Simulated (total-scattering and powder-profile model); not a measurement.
# Mo₅Si₃ on a powder diffractometer, simulated

Mo₅Si₃ in the hexagonal space group P6₃/mcm, a = 7.320 Å and c = 5.068 Å (computed by DFT). The scan is simulated, not measured: kinematic lines for Cu Kα₁ radiation, an instrument's peak width, crystallites of 200 nm and a microstrain of 0.05 %, a background and counting noise; each point is the mean of five steps.

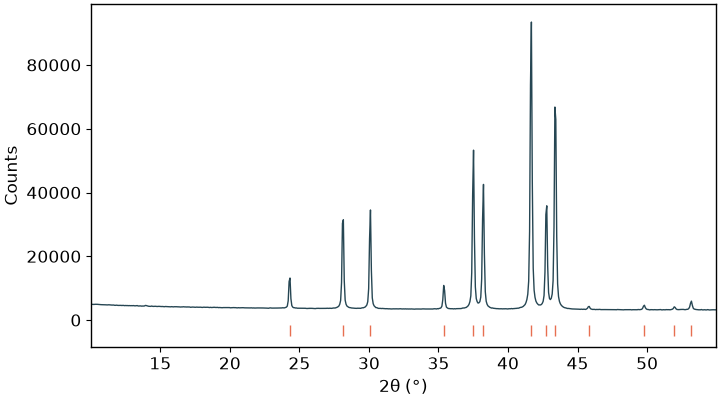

The ticks mark the lines that reach 0.4 % of the strongest; all ten that reach 3 % of the strongest form maxima of their own. The highest peak, at 41.66°, is (211) with d = 2.166 Å.
